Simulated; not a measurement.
Run report: Ta$_{12}$N$_{13}$F$_{3}$, geometry relaxation (part 1 of 5)

The run: geometry relaxation of Ta$_{12}$N$_{13}$F$_{3}$ (slab, 28 atoms in the cell). Method and program: DFT PBE+D3(BJ), scalar-relativistic, plane waves, PAW, no spin polarisation.

The structure derives from an entry of the Crystallography Open Database. The input holds or restrains some coordinates. Forces given for the steps count only the free coordinates. It belongs to a series of runs on one base structure; here: 1 NF3 a cell, inverted, over a bridge N-N site.

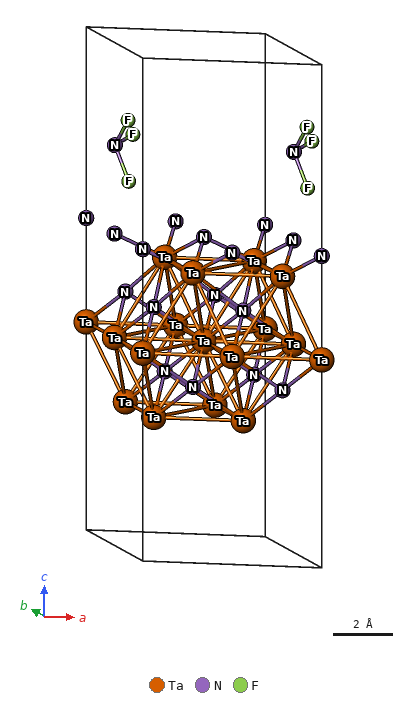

Fig. 1: The input geometry (ball-and-stick view of the cell of the calculation, with the vacuum cut short, seen slightly off an axis). An atom can appear more than once, as a periodic image.

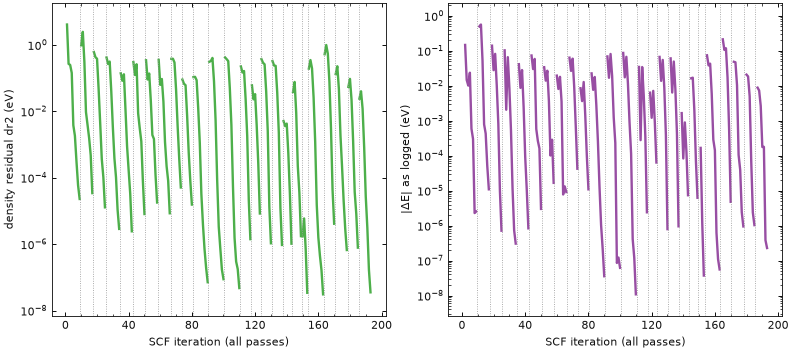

Fig. 2: Convergence of the self-consistent field: density residual dr2 and size of the energy change against the SCF iteration. The dotted lines part the SCF passes of the relaxation: geometry steps, rejected trials and re-solves on a re-selected basis. The 25 passes take 4 to 10 iterations each, 193 in all.

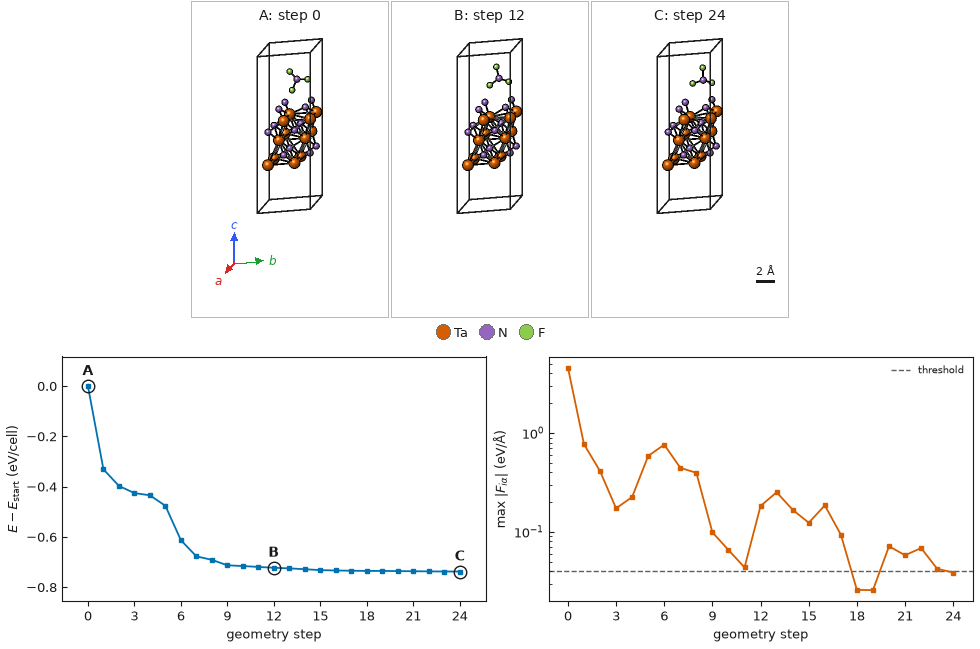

Fig. 3: Frames of the restrained relaxation (ball-and-stick view of the cell of the calculation, with the vacuum cut short (origin shifted), seen slightly off an axis) above the curves, on which the letters mark them (the first geometry is step 0 here and step 1 in the log).

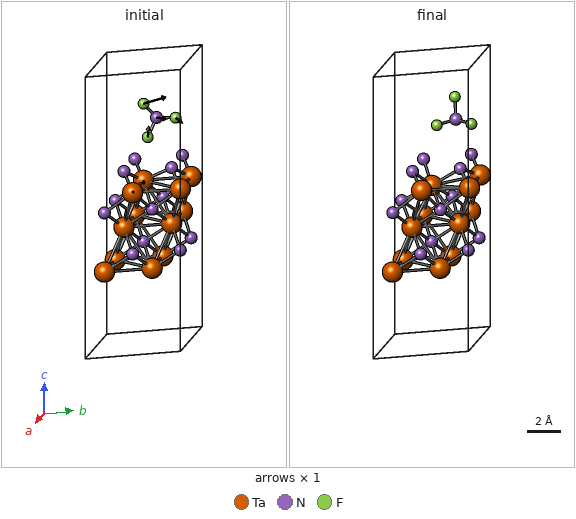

Fig. 4: Before (left) and after (right) the restrained relaxation, at one scale (ball-and-stick view of the cell of the calculation, with the vacuum cut short (origin shifted), seen slightly off an axis). The black arrows give the displacements, at true length. F28 moves most: 1.75 Å. By element the largest moves are F 1.75 Å, N 0.77 Å, Ta 0.32 Å. The lattice vectors keep their values. Distances before and after: Ta11–Ta18 3.208 → 2.931 Å, Ta10–Ta18 3.208 → 2.949 Å, Ta12–Ta18 3.208 → 2.957 Å, Ta18–N22 2.012 → 2.189 Å. Among the angles that change: Ta11–N13–Ta18 91.9° → 83.1°, Ta10–N13–Ta18 91.9° → 83.9°, Ta11–N13–Ta20 177.3° → 171.1°. Over 24 geometry steps the energy falls by 0.737 eV per cell of the calculation. The largest force component goes from 4.6 to 0.039 eV/Å. (Atoms are counted from 1 in the order of the input.)

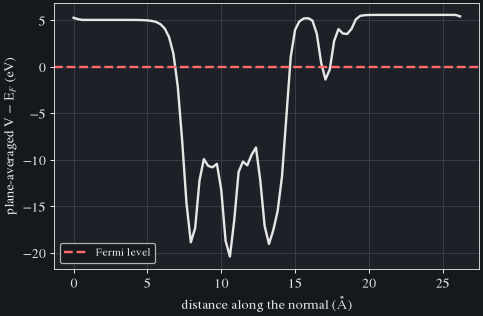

Fig. 5: Plane average of the electrostatic potential energy of an electron across the cell, from the Fermi level. The vacuum level lies 5.59 eV above the Fermi level on the upper side and 5.05 eV on the lower.

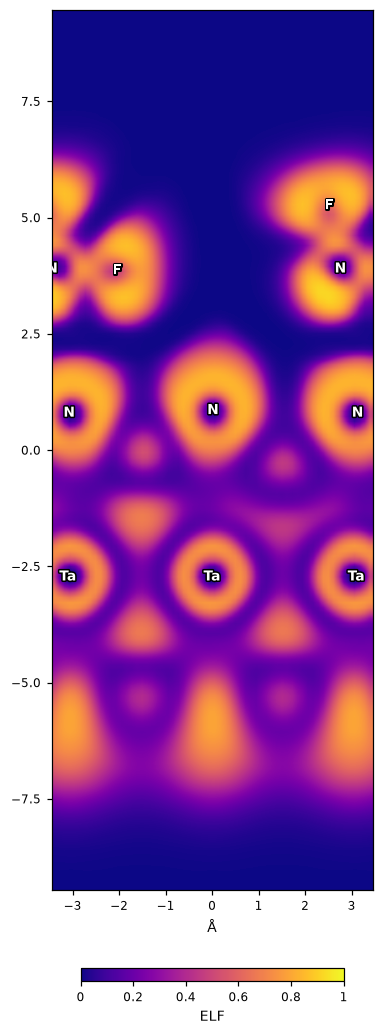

Fig. 6: Electron localisation function on the (11̄0) plane of the calculation cell, a cut from vacuum to vacuum. The section cuts through Ta, N and F sites. N–F (1.40 Å): the ELF peaks at about 0.75 between the atoms, which marks a shared but strongly polarised pair. The strong features right at Ta lie inside the PAW spheres (semicore, d or f shells) and say nothing about bonding. Core electrons are frozen (PAW), so the fields are smoothed inside the atomic spheres.

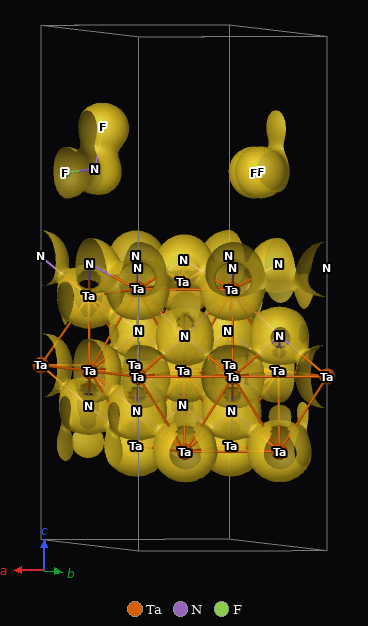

Fig. 7: Isosurface of the valence pseudo-density at 0.5 e/Å³ (yellow), seen at an oblique angle. Sticks mark near contacts. At this value the density is joined into sheets; it holds about 80 % of the electrons treated as valence (semicore included). It is pinched off along the Ta–Ta (2.93 Å) contacts. On the grid the lowest density along these lines, outside the cores, is 2.1 e/Å³ (N–F, 1.40 Å), 1 e/Å³ (Ta–N, 1.94 Å), 0.31 e/Å³ (Ta–Ta, 2.93 Å) and 0.89 e/Å³ (Ta–N, 2.01 Å).

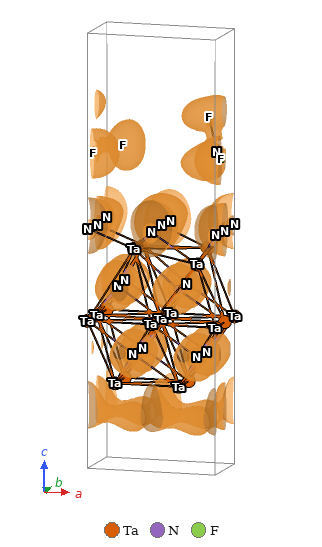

Fig. 8: Isosurface of the electron localisation function at 0.6 (orange), seen at an oblique angle. Core shells and regions of very low density are left out. Sticks mark near contacts. Along the contacts the grid gives the following. Ta–N (1.94 Å): the ELF peaks at about 0.80 in the valence shell of N, 0.6 Å from its nucleus, and drops to about 0.30 between the two atoms.

The input and output of the run follow.

**Input file**
```yaml
crystal:
  lattice:
    - [6.2014901205, 0.0, 0.0]
    - [-3.1007450602, 5.3706479856, 0.0]
    - [0.0, 0.0, 26.48066935]
  atoms:
    - { symbol: Ta, position: [0.1666666667, 0.3333333333, 0.3021071671] }
    - { symbol: Ta, position: [0.1666666667, 0.8333333333, 0.3021071671] }
    - { symbol: Ta, position: [0.6666666667, 0.3333333333, 0.3021071671] }
    - { symbol: Ta, position: [0.6666666667, 0.8333333333, 0.3021071671] }
    - { symbol: "N", position: [0.3333333333, 0.1666666667, 0.3499108632] }
    - { symbol: "N", position: [0.3333333333, 0.6666666667, 0.3499108632] }
    - { symbol: "N", position: [0.8333333333, 0.1666666667, 0.3499108632] }
    - { symbol: "N", position: [0.8333333333, 0.6666666667, 0.3499108632] }
    - { symbol: Ta, position: [0.5, 0.5, 0.3977145593] }
    - { symbol: Ta, position: [0.5, 0.0, 0.3977145593] }
    - { symbol: Ta, position: [0.0, 0.5, 0.3977145593] }
    - { symbol: Ta, position: [0.0, 0.0, 0.3977145593] }
    - { symbol: "N", position: [0.6666666667, 0.3333333333, 0.4454965542] }
    - { symbol: "N", position: [0.6666666667, 0.8333333333, 0.4454965542] }
    - { symbol: "N", position: [0.1666666667, 0.3333333333, 0.4454965542] }
    - { symbol: "N", position: [0.1666666667, 0.8333333333, 0.4454965542] }
    - { symbol: Ta, position: [0.8333333333, 0.6666666667, 0.4982467673] }
    - { symbol: Ta, position: [0.8333333333, 0.1666666667, 0.4982467673] }
    - { symbol: Ta, position: [0.3333333333, 0.6666666667, 0.4982467673] }
    - { symbol: Ta, position: [0.3333333333, 0.1666666667, 0.4982467673] }
    - { symbol: "N", position: [0.0, 0.5, 0.532923016] }
    - { symbol: "N", position: [0.0, 0.0, 0.532923016] }
    - { symbol: "N", position: [0.5, 0.5, 0.532923016] }
    - { symbol: "N", position: [0.5, 0.0, 0.532923016] }
    - { symbol: F, position: [0.1249929048, 0.5700080436, 0.6602687396] }
    - { symbol: "N", position: [-0.0519101428, 0.3286940613, 0.6545664668] }
    - { symbol: F, position: [0.0, 0.25, 0.6110932455] }
    - { symbol: F, position: [-0.0188675543, 0.2016784057, 0.6923336391] }
basis:
  ecutwfc: 420
kpoints:
  mp_grid: { grid: [4, 4, 1] }
hamiltonian:
  xc: pbe
  dispersion: d3bj
scf:
  occupations: { method: gaussian, width: 0.1 }
output:
  forces: true
  eigenvalues: true
  write_density: true
  write_potential: true
  elf: true
  volumetric_format: npy
relax:
  adjacent_minimum: "off"
  f_tol: 0.04
  max_steps: 100
  constraints: [{ sites: [0, 1, 2, 3, 4, 5, 6, 7, 8, 9, 10, 11] }]
efield:
  axis: 3
  dipole_correction: true
  ramp_width: 0.04
```

Launched with:
```bash
dft run input.yaml --threads 4 --pin off --max-ram 10240MiB --backend cpu --events-out ev --progress --plain --runs-dir out
```

**What the program printed**
```
Engine: dft, x86_64-unknown-linux-gnu
Pseudopotentials: kind: paw
Pseudopotential: Ta, paw, valence charge 13, recommended cutoff 420 eV (normal), Ta.paw
Pseudopotential: N, paw, valence charge 5, recommended cutoff 420 eV (normal), N.paw
Pseudopotential: F, paw, valence charge 7, recommended cutoff 420 eV (normal), F.paw
Functional definition: PBE
  parameter kappa = 0.804
  parameter beta = 0.06672455060314922
  exchange = pbe_x(kappa = kappa, mu = beta*pi^2/3)
  correlation = pbe_c(beta = beta)
Crystal: 28 atoms, lattice volume = 881.966 Å³
Basis set: ecut = 420 eV, 17267 PW (Γ), exchange–correlation on 90×90×360 points (8 copies of the dense FFT grid, shifted against one another)
Bands: 149, of which v1, the nominal top of the filled ones, is band 121 counted from 1 (120 counted from 0)
Symmetry: 1 space group operations
Space group: P1 (ITA 1), of the structure as read, at distance tolerance 9.6e-5 Å
k-points: 10 of 16 (time reversal used)
Non-local potential: Ta, projectors of the file, l = 0: 3, l = 1: 2, l = 2: 2, l = 3: 1
Non-local potential: N, projectors of the file, l = 0: 2, l = 1: 2, l = 2: 1
Non-local potential: F, projectors of the file, l = 0: 2, l = 1: 2, l = 2: 1
PAW form: soft (Blöchl's): semilocal exchange-correlation on the pseudo side does not see the compensation charge
PAW one-centre angular grid: Ta, 590 points (default); XC on 64 Gauss nodes
PAW one-centre angular grid: N, 110 points (default); XC on 64 Gauss nodes
PAW one-centre angular grid: F, 110 points (default); XC on 64 Gauss nodes
Initial density: superposition of atomic densities (neutral atoms: chi_scale 0, normalization atom), corrected by the library's trained network
Initial wavefunctions: pseudopotential atomic-orbital guess
Functional: x = pbe(κ = 0.804, μ = 0.2195149727645171), c = pbe(β = 0.06672455060314922)
SCF iter   1: F=—  HF=-126617.876282 eV  |F-HF|=—  |Δ(HF+E_count)|=         —  Δρ=6.36e-3  dr2=4.10e0  ethr=1.77e-3  p=0.062 e·Å  D=1.28e-2 V/Å  ΔV_dip=-0.34 eV  dr2_dipole=1.63e0  V_vac-E_F(+/−)=5.16/5.50 eV  ⟨swp⟩=8.6  Hψ=7815  notcnv=0
efield: sawtooth ramp at fractional position 0.9772 (placed from the atoms, in the widest stretch of the axis that holds none; the zero of the levels goes with the place), width 0.0400; the density the first Hamiltonian is built on has a dipole p = 0.062 e·Å; the dipole correction subtracts the counter field D = 1.28e-2 V/Å, which shifts the + side's vacuum level by -0.34 eV against the − side's; the planar-averaged density in the ramp window peaks in size at 2.5e-5 e/Å³
preconditioner: auto → LDOS  [metal: Δε(μ)=0.041 eV  Ē_g=9.011 eV  σ=0.100 eV  W_gap=0.23  n_scr=150 (ndim 8)  ℏωp=14.8 eV  f_vac=0.587  D(μ)=21.08/eV (n_scr^D=124)  β→1.0]
SCF iter   2: F=—  HF=-126617.728872 eV  |F-HF|=—  |Δ(HF+E_count)|=   1.47e-1  Δρ=3.55e-3  dr2=2.68e-1  ethr=1.69e-3  p=-0.094 e·Å  D=-1.93e-2 V/Å  ΔV_dip=0.51 eV  dr2_dipole=2.62e-2  V_vac-E_F(+/−)=5.48/4.97 eV  ⟨swp⟩=2.1  Hψ=1816  notcnv=0  defer=153
SCF iter   3: F=—  HF=-126617.743488 eV  |F-HF|=—  |Δ(HF+E_count)|=   1.46e-2  Δρ=4.35e-3  dr2=2.49e-1  ethr=1.11e-4  p=-0.032 e·Å  D=-6.52e-3 V/Å  ΔV_dip=0.17 eV  dr2_dipole=7.64e-2  V_vac-E_F(+/−)=5.20/5.03 eV  ⟨swp⟩=3.0  Hψ=2575  notcnv=0  defer=196
SCF iter   4: F=—  HF=-126617.733360 eV  |F-HF|=—  |Δ(HF+E_count)|=   1.01e-2  Δρ=3.79e-3  dr2=1.43e-1  ethr=1.03e-4  p=-0.108 e·Å  D=-2.21e-2 V/Å  ΔV_dip=0.59 eV  dr2_dipole=1.01e-2  V_vac-E_F(+/−)=5.59/5.00 eV  ⟨swp⟩=3.0  Hψ=2578  notcnv=0  defer=164
SCF iter   5: F=—  HF=-126617.709757 eV  |F-HF|=—  |Δ(HF+E_count)|=   2.36e-2  Δρ=4.47e-4  dr2=3.80e-3  ethr=5.91e-5  p=-0.093 e·Å  D=-1.91e-2 V/Å  ΔV_dip=0.51 eV  dr2_dipole=3.98e-4  V_vac-E_F(+/−)=5.48/4.97 eV  ⟨swp⟩=2.6  Hψ=2402  notcnv=0  defer=140
SCF iter   6: F=—  HF=-126617.710348 eV  |F-HF|=—  |Δ(HF+E_count)|=   5.91e-4  Δρ=4.71e-4  dr2=1.83e-3  ethr=1.57e-6  p=-0.087 e·Å  D=-1.80e-2 V/Å  ΔV_dip=0.48 eV  dr2_dipole=4.91e-5  V_vac-E_F(+/−)=5.47/5.00 eV  ⟨swp⟩=3.0  Hψ=2708  notcnv=0  defer=147
SCF iter   7: F=—  HF=-126617.710048 eV  |F-HF|=—  |Δ(HF+E_count)|=   3.01e-4  Δρ=1.37e-4  dr2=3.05e-4  ethr=7.58e-7  p=-0.089 e·Å  D=-1.82e-2 V/Å  ΔV_dip=0.48 eV  dr2_dipole=3.41e-6  V_vac-E_F(+/−)=5.49/5.00 eV  ⟨swp⟩=3.0  Hψ=2407  notcnv=0  defer=147
SCF iter   8: F=—  HF=-126617.710050 eV  |F-HF|=—  |Δ(HF+E_count)|=   2.28e-6  Δρ=6.13e-5  dr2=5.92e-5  ethr=1.26e-7  p=-0.087 e·Å  D=-1.79e-2 V/Å  ΔV_dip=0.47 eV  dr2_dipole=8.71e-7  V_vac-E_F(+/−)=5.48/5.01 eV  ⟨swp⟩=2.5  Hψ=2041  notcnv=0  defer=147
SCF iter   9: F=-126617.710036 eV  HF=-126617.710052 eV  |F-HF|=1.64e-5  |Δ(HF+E_count)|=   2.53e-6  Δρ=4.08e-5  dr2=2.29e-5  ethr=1.65e-8  p=-0.086 e·Å  D=-1.77e-2 V/Å  ΔV_dip=0.47 eV  dr2_dipole=2.49e-7  V_vac-E_F(+/−)=5.48/5.01 eV  ⟨swp⟩=25.3  Hψ=18912  notcnv=0
SCF 1 converged in 9 iterations: F = -126617.710036 eV  dr2 = 2.29e-5
  greatest PAW one-centre occupation: 0.999 electrons in one spin orbital (limit 2), on the Ta atom at site 18 (counted from 0), in its partial waves of l = 0
relax step   1: F+E_penalty+E_count = -126617.71003595 eV  Δ(F+E_penalty+E_count) = +0.000e0 eV  max|allowed force component| = 4.585e0 eV/Å  Δτ_max = 0.0000 Å  (9 SCF iters, dr2 threshold 4.00e-5 eV, accepted)
Initial density: handed on by an earlier stage of this run
Initial wavefunctions: those handed on with the density
iter 1 solved again at ethr=3.93e-4 eV; its pass at ethr=3.10e-3 eV (dr2=9.52e-1 eV) is discarded
SCF iter   1: F=—  HF=-126618.158954 eV  |F-HF|=—  |Δ(HF+E_count)|=         —  Δρ=2.02e-2  dr2=9.75e-1  ethr=3.93e-4  p=-0.086 e·Å  D=-1.77e-2 V/Å  ΔV_dip=0.47 eV  dr2_dipole=1.54e-2  V_vac-E_F(+/−)=5.50/5.03 eV  ⟨swp⟩=2.0  Hψ=5443  notcnv=0  defer=31
efield: sawtooth ramp at fractional position 0.9772 (handed on by an earlier solve), width 0.0400; the density the first Hamiltonian is built on has a dipole p = -0.086 e·Å; the dipole correction subtracts the counter field D = -1.77e-2 V/Å, which shifts the + side's vacuum level by +0.47 eV against the − side's; the planar-averaged density in the ramp window peaks in size at 8.4e-7 e/Å³
preconditioner: auto → LDOS  [metal: Δε(μ)=0.040 eV  Ē_g=8.926 eV  σ=0.100 eV  W_gap=0.21  n_scr=150 (ndim 8)  ℏωp=14.8 eV  f_vac=0.587  D(μ)=28.17/eV (n_scr^D=218)  β→1.0]
SCF iter   2: F=—  HF=-126618.657245 eV  |F-HF|=—  |Δ(HF+E_count)|=   4.98e-1  Δρ=1.87e-2  dr2=2.47e0  ethr=3.93e-4  p=-0.083 e·Å  D=-1.71e-2 V/Å  ΔV_dip=0.45 eV  dr2_dipole=1.03e-2  V_vac-E_F(+/−)=5.47/5.01 eV  ⟨swp⟩=4.0  Hψ=2993  notcnv=0  defer=31  recentre
SCF iter   3: F=—  HF=-126618.092916 eV  |F-HF|=—  |Δ(HF+E_count)|=   5.64e-1  Δρ=8.18e-3  dr2=3.05e-1  ethr=3.93e-4  p=-0.110 e·Å  D=-2.25e-2 V/Å  ΔV_dip=0.60 eV  dr2_dipole=3.56e-3  V_vac-E_F(+/−)=5.62/5.02 eV  ⟨swp⟩=4.0  Hψ=2865  notcnv=0  defer=33
SCF iter   4: F=—  HF=-126618.040534 eV  |F-HF|=—  |Δ(HF+E_count)|=   5.24e-2  Δρ=8.84e-4  dr2=9.46e-3  ethr=1.26e-4  p=-0.095 e·Å  D=-1.95e-2 V/Å  ΔV_dip=0.52 eV  dr2_dipole=2.10e-3  V_vac-E_F(+/−)=5.53/5.01 eV  ⟨swp⟩=3.0  Hψ=2400  notcnv=0  defer=33
SCF iter   5: F=—  HF=-126618.041318 eV  |F-HF|=—  |Δ(HF+E_count)|=   7.85e-4  Δρ=5.49e-4  dr2=3.88e-3  ethr=3.91e-6  p=-0.091 e·Å  D=-1.87e-2 V/Å  ΔV_dip=0.50 eV  dr2_dipole=7.84e-4  V_vac-E_F(+/−)=5.51/5.01 eV  ⟨swp⟩=2.4  Hψ=2463  notcnv=0  defer=34
SCF iter   6: F=—  HF=-126618.040889 eV  |F-HF|=—  |Δ(HF+E_count)|=   4.29e-4  Δρ=2.40e-4  dr2=1.56e-3  ethr=1.60e-6  p=-0.094 e·Å  D=-1.92e-2 V/Å  ΔV_dip=0.51 eV  dr2_dipole=3.79e-4  V_vac-E_F(+/−)=5.52/5.01 eV  ⟨swp⟩=3.0  Hψ=2377  notcnv=0  defer=34
SCF iter   7: F=—  HF=-126618.040838 eV  |F-HF|=—  |Δ(HF+E_count)|=   5.12e-5  Δρ=9.33e-5  dr2=4.73e-4  ethr=6.45e-7  p=-0.094 e·Å  D=-1.93e-2 V/Å  ΔV_dip=0.51 eV  dr2_dipole=1.33e-4  V_vac-E_F(+/−)=5.52/5.01 eV  ⟨swp⟩=2.0  Hψ=1864  notcnv=0  defer=34
SCF iter   8: F=-126618.040795 eV  HF=-126618.040827 eV  |F-HF|=3.16e-5  |Δ(HF+E_count)|=   1.09e-5  Δρ=4.18e-5  dr2=3.43e-5  ethr=4.13e-8  p=-0.095 e·Å  D=-1.94e-2 V/Å  ΔV_dip=0.51 eV  dr2_dipole=7.21e-6  V_vac-E_F(+/−)=5.53/5.01 eV  ⟨swp⟩=23.8  Hψ=17167  notcnv=0
SCF 2 converged in 8 iterations: F = -126618.040795 eV  dr2 = 3.43e-5
  greatest PAW one-centre occupation: 0.999 electrons in one spin orbital (limit 2), on the Ta atom at site 16 (counted from 0), in its partial waves of l = 0
relax step   2: F+E_penalty+E_count = -126618.04079516 eV  Δ(F+E_penalty+E_count) = -3.308e-1 eV  max|allowed force component| = 7.698e-1 eV/Å  Δτ_max = 0.1944 Å  (8 SCF iters, dr2 threshold 1.00e-4 eV, accepted)
[... from here on the SCF iterations and repeated set-up lines of each step are left out, up to the last step ...]
SCF 3 converged in 8 iterations: F = -126618.106843 eV  dr2 = 1.28e-5
relax step   3: F+E_penalty+E_count = -126618.10684250 eV  Δ(F+E_penalty+E_count) = -6.605e-2 eV  max|allowed force component| = 4.117e-1 eV/Å  Δτ_max = 0.1943 Å  (8 SCF iters, dr2 threshold 3.70e-5 eV, accepted)
SCF 4 converged in 9 iterations: F = -126618.135458 eV  dr2 = 2.87e-6
```

The PBE+D3(BJ) relaxation behind this (28 atoms in its input) took 20 min of wall time on 4 threads of AMD EPYC 7R43 (Zen 3), with a peak memory of 3.2 GiB. The host was shared with other jobs. The program was a development build.
